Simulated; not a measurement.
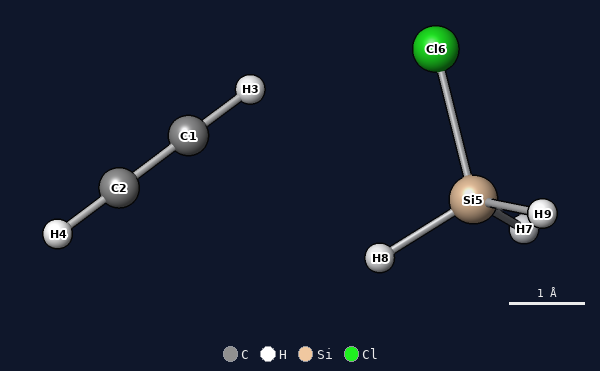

Figure 1. The input geometry (ball-and-stick view, seen at a tilt; atoms are numbered from 1 in the order of the input).

# C2H5ClSi: geometry relaxation (part 1 of 2)

System: C2H5ClSi, SMILES C#C.[SiH3]Cl.
Method: RKS PBE0-D4/def2-TZVP.

Figures and captions count atoms from 1; the log counts them from 0 in places.

### The program's output
```
Functional definition: PBE0
  name "PBE0"
  cite "Adamo & Barone, J. Chem. Phys. 110, 6158 (1999) doi:10.1063/1.478522"
  cite "Perdew, Burke & Ernzerhof, Phys. Rev. Lett. 77, 3865 (1996) doi:10.1103/PhysRevLett.77.3865"
  parent pbe
  parameter a = 0.25
  parameter kappa = 0.804
  parameter beta = 0.06672455060314922
  exchange = (1 - a)*pbe_x(kappa = kappa, mu = beta*pi^2/3) + a*exact_x
  correlation = pbe_c(beta = beta)
1116 factors; their error is unknown
mean field evaluation 1: about -22541.5251 eV, gradient 4.0e1 eV
mean field evaluation 2: about -22541.8231 eV, gradient 3.8e1 eV
mean field evaluation 4: about -22545.4783 eV, gradient 1.5e0 eV
mean field evaluation 8: about -22545.5553 eV, gradient 4.1e-2 eV
mean field evaluation 16: about -22545.5553 eV, gradient 2.5e-5 eV
mean field -22545.55530784 eV, -828.5338756367 hartree, gradient 2.5e-5 eV, S^2 0.000000; 0 other end points of the search recorded, 0 dependent functions left out
the calculation of the forces begins
reference -22545.55534221 eV, -828.5338768999 hartree; 24, 24 occupied and 142, 142 virtual orbitals, 1116 factors
relax step   1: F+E_penalty+E_count = -22545.68287096 eV  Δ(F+E_penalty+E_count) = +0.000e0 eV  max|allowed force component| = 1.315e0 eV/Å  Δτ_max = 0.0000 Å  (27 SCF iters, accepted)
these checks for a lower state are left out or cut short: starts, cluster_reference, orbital_swaps, neighbouring_geometries, increment
1116 factors; their error is unknown
mean field -22545.61792941 eV, -828.5361769371 hartree, gradient 1.7e-5 eV, S^2 0.000000; 0 other end points of the search recorded, 0 dependent functions left out
[... from here on the field's lines of each further geometry are left out, up to the last ...]
relax step   2: F+E_penalty+E_count = -22545.74040192 eV  Δ(F+E_penalty+E_count) = -5.753e-2 eV  max|allowed force component| = 1.549e-1 eV/Å  Δτ_max = 0.1497 Å  (29 SCF iters, accepted)
relax step   3: F+E_penalty+E_count = -22545.74379382 eV  Δ(F+E_penalty+E_count) = -3.392e-3 eV  max|allowed force component| = 1.098e-1 eV/Å  Δτ_max = 0.0347 Å  (32 SCF iters, accepted)
relax step   4: F+E_penalty+E_count = -22545.74392612 eV  Δ(F+E_penalty+E_count) = -1.323e-4 eV  max|allowed force component| = 5.574e-3 eV/Å  Δτ_max = 0.0097 Å  (32 SCF iters, accepted)
relax step   5: F+E_penalty+E_count = -22545.74398522 eV  Δ(F+E_penalty+E_count) = -5.910e-5 eV  max|allowed force component| = 5.810e-3 eV/Å  Δτ_max = 0.0093 Å  (32 SCF iters, accepted)
relax step   6: F+E_penalty+E_count = -22545.74412813 eV  Δ(F+E_penalty+E_count) = -1.429e-4 eV  max|allowed force component| = 3.564e-2 eV/Å  Δτ_max = 0.0583 Å  (30 SCF iters, accepted)
relax step   7: F+E_penalty+E_count = -22545.74415516 eV  Δ(F+E_penalty+E_count) = -2.703e-5 eV  max|allowed force component| = 2.371e-2 eV/Å  Δτ_max = 0.0153 Å  (31 SCF iters, accepted)
relax step   8: F+E_penalty+E_count = -22545.74420642 eV  Δ(F+E_penalty+E_count) = -5.126e-5 eV  max|allowed force component| = 1.382e-2 eV/Å  Δτ_max = 0.0189 Å  (31 SCF iters, accepted)
relax step   9: F+E_penalty+E_count = -22545.74423032 eV  Δ(F+E_penalty+E_count) = -2.390e-5 eV  max|allowed force component| = 9.574e-3 eV/Å  Δτ_max = 0.0178 Å  (31 SCF iters, accepted)
relax step  10: F+E_penalty+E_count = -22545.74424645 eV  Δ(F+E_penalty+E_count) = -1.613e-5 eV  max|allowed force component| = 7.431e-3 eV/Å  Δτ_max = 0.0263 Å  (31 SCF iters, accepted)
relax step  11: F+E_penalty+E_count = -22545.74426535 eV  Δ(F+E_penalty+E_count) = -1.890e-5 eV  max|allowed force component| = 5.097e-3 eV/Å  Δτ_max = 0.0036 Å  (31 SCF iters, accepted)
relax step  12: F+E_penalty+E_count = -22545.74428311 eV  Δ(F+E_penalty+E_count) = -1.776e-5 eV  max|allowed force component| = 5.978e-4 eV/Å  Δτ_max = 0.0058 Å  (31 SCF iters, accepted)
relax step  13: F+E_penalty+E_count = -22545.74429745 eV  Δ(F+E_penalty+E_count) = -1.434e-5 eV  max|allowed force component| = 5.334e-3 eV/Å  Δτ_max = 0.0143 Å  (31 SCF iters, accepted)
relax step  14: F+E_penalty+E_count = -22545.74430968 eV  Δ(F+E_penalty+E_count) = -1.223e-5 eV  max|allowed force component| = 8.842e-3 eV/Å  Δτ_max = 0.0146 Å  (31 SCF iters, accepted)
relax step  15: F+E_penalty+E_count = -22545.74433161 eV  Δ(F+E_penalty+E_count) = -2.193e-5 eV  max|allowed force component| = 1.566e-2 eV/Å  Δτ_max = 0.0379 Å  (30 SCF iters, accepted)
relax step  16: F+E_penalty+E_count = -22545.74435165 eV  Δ(F+E_penalty+E_count) = -2.004e-5 eV  max|allowed force component| = 1.439e-2 eV/Å  Δτ_max = 0.0081 Å  (32 SCF iters, accepted)
relax step  17: F+E_penalty+E_count = -22545.74441865 eV  Δ(F+E_penalty+E_count) = -6.700e-5 eV  max|allowed force component| = 1.301e-2 eV/Å  Δτ_max = 0.0178 Å  (31 SCF iters, accepted)
relax step  18: F+E_penalty+E_count = -22545.74449286 eV  Δ(F+E_penalty+E_count) = -7.421e-5 eV  max|allowed force component| = 3.836e-2 eV/Å  Δτ_max = 0.0732 Å  (28 SCF iters, accepted)
relax step  19: F+E_penalty+E_count = -22545.74456394 eV  Δ(F+E_penalty+E_count) = -7.108e-5 eV  max|allowed force component| = 2.466e-2 eV/Å  Δτ_max = 0.0040 Å  (31 SCF iters, accepted)
relax step  20: F+E_penalty+E_count = -22545.74466911 eV  Δ(F+E_penalty+E_count) = -1.052e-4 eV  max|allowed force component| = 1.214e-3 eV/Å  Δτ_max = 0.0119 Å  (32 SCF iters, accepted)
relax step  21: F+E_penalty+E_count = -22545.74481612 eV  Δ(F+E_penalty+E_count) = -1.470e-4 eV  max|allowed force component| = 7.096e-3 eV/Å  Δτ_max = 0.0500 Å  (30 SCF iters, accepted)
relax step  22: F+E_penalty+E_count = -22545.74115169 eV  Δ(F+E_penalty+E_count) = +3.664e-3 eV  max|allowed force component| = 2.265e-1 eV/Å  Δτ_max = 0.1989 Å  (29 SCF iters, rejected (line search))
relax step  23: F+E_penalty+E_count = -22545.74010696 eV  Δ(F+E_penalty+E_count) = +4.709e-3 eV  max|allowed force component| = 6.879e-1 eV/Å  Δτ_max = 0.0091 Å  (32 SCF iters, rejected (line search))
relax step  24: F+E_penalty+E_count = -22545.74483919 eV  Δ(F+E_penalty+E_count) = -2.307e-5 eV  max|allowed force component| = 4.208e-3 eV/Å  Δτ_max = 0.0044 Å  (31 SCF iters, accepted)
relax step  25: F+E_penalty+E_count = -22545.74501626 eV  Δ(F+E_penalty+E_count) = -1.771e-4 eV  max|allowed force component| = 1.103e-2 eV/Å  Δτ_max = 0.0488 Å  (30 SCF iters, accepted)
relax step  26: F+E_penalty+E_count = -22545.74521183 eV  Δ(F+E_penalty+E_count) = -1.956e-4 eV  max|allowed force component| = 2.182e-2 eV/Å  Δτ_max = 0.0492 Å  (30 SCF iters, accepted)
relax step  27: F+E_penalty+E_count = -22545.74237372 eV  Δ(F+E_penalty+E_count) = +2.838e-3 eV  max|allowed force component| = 2.303e-1 eV/Å  Δτ_max = 0.1950 Å  (29 SCF iters, rejected (line search))
relax step  28: F+E_penalty+E_count = -22545.74211157 eV  Δ(F+E_penalty+E_count) = +3.100e-3 eV  max|allowed force component| = 5.373e-1 eV/Å  Δτ_max = 0.0120 Å  (31 SCF iters, rejected (line search))
relax step  29: F+E_penalty+E_count = -22545.74526815 eV  Δ(F+E_penalty+E_count) = -5.632e-5 eV  max|allowed force component| = 1.430e-2 eV/Å  Δτ_max = 0.0059 Å  (32 SCF iters, accepted)
relax step  30: F+E_penalty+E_count = -22545.74559837 eV  Δ(F+E_penalty+E_count) = -3.302e-4 eV  max|allowed force component| = 5.053e-2 eV/Å  Δτ_max = 0.0681 Å  (30 SCF iters, accepted)
relax step  31: F+E_penalty+E_count = -22545.74501514 eV  Δ(F+E_penalty+E_count) = +5.832e-4 eV  max|allowed force component| = 1.404e-1 eV/Å  Δτ_max = 0.1435 Å  (29 SCF iters, rejected (line search))
relax step  32: F+E_penalty+E_count = -22545.74596734 eV  Δ(F+E_penalty+E_count) = -3.690e-4 eV  max|allowed force component| = 4.754e-2 eV/Å  Δτ_max = 0.0706 Å  (30 SCF iters, accepted)
relax step  33: F+E_penalty+E_count = -22545.74613506 eV  Δ(F+E_penalty+E_count) = -1.677e-4 eV  max|allowed force component| = 6.067e-2 eV/Å  Δτ_max = 0.0732 Å  (29 SCF iters, accepted)
relax step  34: F+E_penalty+E_count = -22545.74655234 eV  Δ(F+E_penalty+E_count) = -4.173e-4 eV  max|allowed force component| = 7.579e-2 eV/Å  Δτ_max = 0.0495 Å  (30 SCF iters, accepted)
relax step  35: F+E_penalty+E_count = -22545.74693997 eV  Δ(F+E_penalty+E_count) = -3.876e-4 eV  max|allowed force component| = 6.485e-2 eV/Å  Δτ_max = 0.0300 Å  (31 SCF iters, accepted)
relax step  36: F+E_penalty+E_count = -22545.74829481 eV  Δ(F+E_penalty+E_count) = -1.355e-3 eV  max|allowed force component| = 9.387e-2 eV/Å  Δτ_max = 0.1665 Å  (29 SCF iters, accepted)
relax step  37: F+E_penalty+E_count = -22545.74878854 eV  Δ(F+E_penalty+E_count) = -4.937e-4 eV  max|allowed force component| = 1.313e-1 eV/Å  Δτ_max = 0.0823 Å  (30 SCF iters, accepted)
relax step  38: F+E_penalty+E_count = -22545.74983023 eV  Δ(F+E_penalty+E_count) = -1.042e-3 eV  max|allowed force component| = 1.113e-1 eV/Å  Δτ_max = 0.0407 Å  (30 SCF iters, accepted)
relax step  39: F+E_penalty+E_count = -22545.75276511 eV  Δ(F+E_penalty+E_count) = -2.935e-3 eV  max|allowed force component| = 7.442e-2 eV/Å  Δτ_max = 0.1582 Å  (29 SCF iters, accepted)
relax step  40: F+E_penalty+E_count = -22545.75315191 eV  Δ(F+E_penalty+E_count) = -3.868e-4 eV  max|allowed force component| = 1.711e-1 eV/Å  Δτ_max = 0.1957 Å  (29 SCF iters, accepted)
relax step  41: F+E_penalty+E_count = -22545.75520007 eV  Δ(F+E_penalty+E_count) = -2.048e-3 eV  max|allowed force component| = 9.227e-2 eV/Å  Δτ_max = 0.0220 Å  (31 SCF iters, accepted)
relax step  42: F+E_penalty+E_count = -22545.75686869 eV  Δ(F+E_penalty+E_count) = -1.669e-3 eV  max|allowed force component| = 9.110e-3 eV/Å  Δτ_max = 0.0446 Å  (31 SCF iters, accepted)
relax step  43: F+E_penalty+E_count = -22545.75776953 eV  Δ(F+E_penalty+E_count) = -9.008e-4 eV  max|allowed force component| = 8.063e-2 eV/Å  Δτ_max = 0.0994 Å  (29 SCF iters, accepted)
relax step  44: F+E_penalty+E_count = -22545.75805942 eV  Δ(F+E_penalty+E_count) = -2.899e-4 eV  max|allowed force component| = 1.202e-1 eV/Å  Δτ_max = 0.0689 Å  (30 SCF iters, accepted)
relax step  45: F+E_penalty+E_count = -22545.75834175 eV  Δ(F+E_penalty+E_count) = -2.823e-4 eV  max|allowed force component| = 6.335e-2 eV/Å  Δτ_max = 0.0187 Å  (30 SCF iters, accepted)
relax step  46: F+E_penalty+E_count = -22545.75858279 eV  Δ(F+E_penalty+E_count) = -2.410e-4 eV  max|allowed force component| = 1.262e-2 eV/Å  Δτ_max = 0.0377 Å  (30 SCF iters, accepted)
relax step  47: F+E_penalty+E_count = -22545.75876152 eV  Δ(F+E_penalty+E_count) = -1.787e-4 eV  max|allowed force component| = 4.448e-2 eV/Å  Δτ_max = 0.0883 Å  (30 SCF iters, accepted)
relax step  48: F+E_penalty+E_count = -22545.75888981 eV  Δ(F+E_penalty+E_count) = -1.283e-4 eV  max|allowed force component| = 3.550e-2 eV/Å  Δτ_max = 0.0220 Å  (30 SCF iters, accepted)
relax step  49: F+E_penalty+E_count = -22545.75895905 eV  Δ(F+E_penalty+E_count) = -6.925e-5 eV  max|allowed force component| = 1.265e-2 eV/Å  Δτ_max = 0.0187 Å  (30 SCF iters, accepted)
relax step  50: F+E_penalty+E_count = -22545.75898414 eV  Δ(F+E_penalty+E_count) = -2.509e-5 eV  max|allowed force component| = 1.465e-2 eV/Å  Δτ_max = 0.0235 Å  (30 SCF iters, accepted)
relax step  51: F+E_penalty+E_count = -22545.75899189 eV  Δ(F+E_penalty+E_count) = -7.753e-6 eV  max|allowed force component| = 8.021e-3 eV/Å  Δτ_max = 0.0193 Å  (30 SCF iters, accepted)
relax step  52: F+E_penalty+E_count = -22545.75899950 eV  Δ(F+E_penalty+E_count) = -7.611e-6 eV  max|allowed force component| = 5.256e-3 eV/Å  Δτ_max = 0.0084 Å  (31 SCF iters, accepted)
the calculation of the forces begins
reference -22545.61739855 eV, -828.5361574283 hartree; 24, 24 occupied and 142, 142 virtual orbitals, 1116 factors
relax step  53: F+E_penalty+E_count = -22545.75900404 eV  Δ(F+E_penalty+E_count) = -4.539e-6 eV  max|allowed force component| = 2.306e-3 eV/Å  Δτ_max = 0.0024 Å  (31 SCF iters, accepted)
1116 factors; their error is unknown
mean field evaluation 384: about -22545.6174 eV, gradient 1.7e-4 eV
```

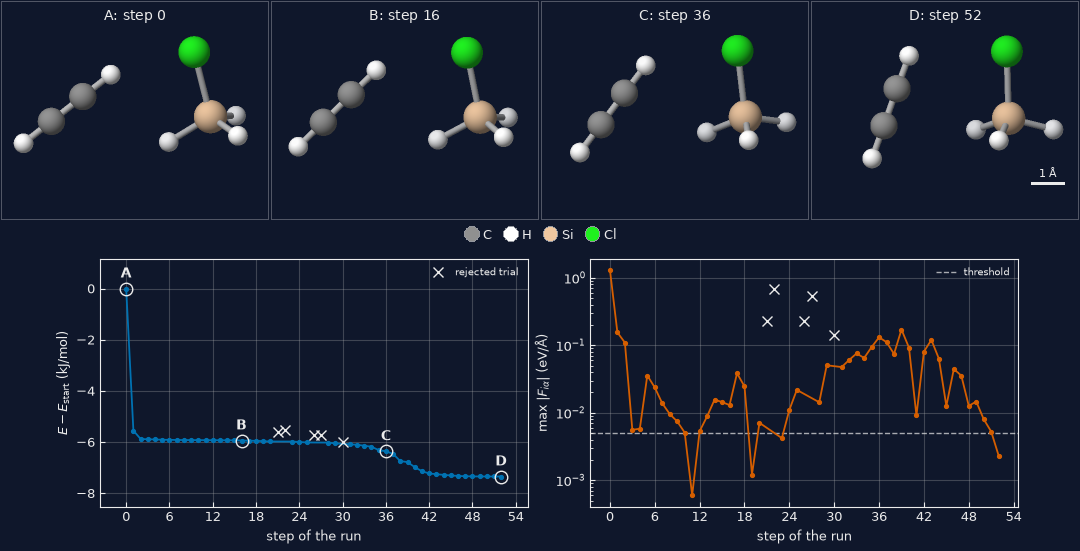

Figure 2. Frames of the relaxation (ball-and-stick view, seen at a tilt) above the curves, on which the letters mark them (the first geometry is step 0 here and step 1 in the log).

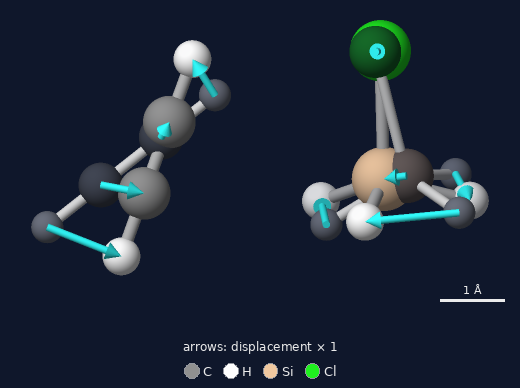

Figure 3. Start (faint) and end (solid) with the displacements as teal arrows, at true length (ball-and-stick view, seen at a tilt). The two geometries are laid on each other by the best rigid fit. Over 52 geometry steps the energy falls by 7.35 kJ/mol. The largest force component goes from 1.3 to 0.0023 eV/Å. The line search rejected the trial steps at points 21, 22, 26, 27, 30 (counted from 0) and went back. H9 moves most after the best rigid fit: 1.50 Å. Largest moves by element: H 1.50 Å, C 0.71 Å, Si 0.38 Å, Cl 0.33 Å. Among the contacts that change: Si5–Cl6 2.093 → 2.060 Å, C1–C2 1.221 → 1.197 Å, C1–H3 1.084 → 1.065 Å, Si5–H7 1.500 → 1.482 Å. (Atoms are counted from 1 in the order of the input.)

```
mean field -22545.61736550 eV, -828.5361562138 hartree, gradient 1.6e-5 eV, S^2 0.000000; 1 other end points of the search recorded, 0 dependent functions left out
the calculation of the forces begins
reference -22545.61739855 eV, -828.5361574283 hartree; 24, 24 occupied and 142, 142 virtual orbitals, 1116 factors
Total energy: -22545.75903709 eV, -828.5413625486 hartree
Atom 0 at     0.753682    -0.045612    -1.884785 Å, force     0.000233    -0.002306     0.000239 eV/Å
Atom 1 at    -0.214667     0.556636    -2.249921 Å, force     0.000145     0.000019    -0.002000 eV/Å
Atom 2 at     1.609775    -0.581887    -1.547034 Å, force     0.000356     0.001369     0.000486 eV/Å
Atom 3 at    -1.073365     1.091900    -2.581301 Å, force    -0.000589     0.001049     0.001116 eV/Å
Atom 4 at    -0.332974    -0.140249     1.654101 Å, force    -0.000313    -0.000569    -0.000354 eV/Å
Atom 5 at     1.483426    -1.102101     1.517127 Å, force    -0.000440     0.000789     0.000364 eV/Å
Atom 6 at    -0.754627    -0.189776     3.073725 Å, force     0.000484     0.000115     0.000324 eV/Å
Atom 7 at    -1.310365    -0.850859     0.801591 Å, force    -0.000447    -0.000064    -0.000176 eV/Å
Atom 8 at    -0.160884     1.261948     1.216597 Å, force     0.000570    -0.000400     0.000002 eV/Å
Dipole moment:    -0.247876     0.136952    -0.011357 e Å
```

### Trajectory as extended XYZ (Å, eV, eV/Å), 23 of the 53 frames kept, from step=1 to step=53
```
9
Properties=species:S:1:pos:R:3:forces:R:3 step=1 energy=-22545.68287
C     0.4395   -0.0635   -1.9837   -0.9570   0.5356  -1.3151
C    -0.2424    0.3211   -2.9200    0.9544  -0.5281   1.3019
H     1.0409   -0.4044   -1.1482   -0.3488   0.1999  -0.5132
H    -0.8428    0.6639   -3.7518    0.3494  -0.2036   0.4877
Si   -0.1986   -0.0525    1.9984    0.0630  -0.0312  -0.0206
Cl    1.6471   -0.8355    1.3990   -0.4696   0.1996   0.1926
H    -0.8488   -1.0332    2.9280    0.1910   0.1984  -0.2258
H    -1.0369    0.1560    0.7741    0.2220  -0.0620   0.2680
H     0.0419    1.2482    2.7044   -0.0045  -0.3087  -0.1755
9
Properties=species:S:1:pos:R:3:forces:R:3 step=3 energy=-22545.74379
C     0.4578   -0.0663   -2.0603    0.0787  -0.0484   0.1098
C    -0.2378    0.3217   -2.9530   -0.0757   0.0495  -0.1039
H     1.0741   -0.4115   -1.2608   -0.0084   0.0055  -0.0166
H    -0.8533    0.6681   -3.7501    0.0048  -0.0064   0.0112
Si   -0.2087   -0.0513    2.0418    0.0023  -0.0001  -0.0065
Cl    1.6127   -0.8235    1.4604   -0.0126   0.0047   0.0104
H    -0.8487   -1.0224    2.9575    0.0047  -0.0046   0.0001
H    -1.0312    0.1518    0.8292    0.0005  -0.0006  -0.0040
H     0.0350    1.2333    2.7353    0.0056   0.0003  -0.0005
9
Properties=species:S:1:pos:R:3:forces:R:3 step=6 energy=-22545.74413
C     0.4713   -0.0740   -2.0450   -0.0119   0.0142  -0.0356
C    -0.2503    0.3281   -2.9126    0.0157  -0.0213   0.0321
H     1.1148   -0.4300   -1.2725   -0.0098   0.0045  -0.0031
H    -0.8928    0.6811   -3.6850    0.0070   0.0023   0.0075
Si   -0.2103   -0.0492    2.0168   -0.0098   0.0051  -0.0042
Cl    1.6209   -0.8298    1.4827    0.0037  -0.0020   0.0014
H    -0.8693   -1.0100    2.9304    0.0035   0.0023  -0.0032
H    -1.0066    0.1409    0.7842    0.0016  -0.0006   0.0078
H     0.0223    1.2429    2.7010    0.0001  -0.0046  -0.0027
9
Properties=species:S:1:pos:R:3:forces:R:3 step=8 energy=-22545.74421
C     0.4818   -0.0785   -2.0428    0.0065   0.0050  -0.0138
C    -0.2532    0.3290   -2.8959   -0.0048  -0.0093   0.0087
H     1.1368   -0.4388   -1.2827   -0.0024  -0.0006   0.0070
H    -0.9080    0.6874   -3.6550    0.0008   0.0051  -0.0014
Si   -0.2137   -0.0475    2.0080    0.0067  -0.0035  -0.0023
Cl    1.6198   -0.8310    1.4843   -0.0028   0.0010   0.0001
H    -0.8743   -1.0052    2.9232   -0.0016   0.0000   0.0029
H    -1.0070    0.1378    0.7736   -0.0017  -0.0001  -0.0033
H     0.0179    1.2469    2.6873   -0.0008   0.0023   0.0022
```

Time and hardware: the PBE0-D4/def2-TZVP relaxation behind this (9 atoms in its input) took 1.9 min (wall time) on 4 threads of Arm Neoverse V1. Launch command: `dft run in.yaml --threads 4 --pin off --events-out ev --progress --plain --max-ram 9574MiB`. The host was shared, so the time is rough. The program was a development build.
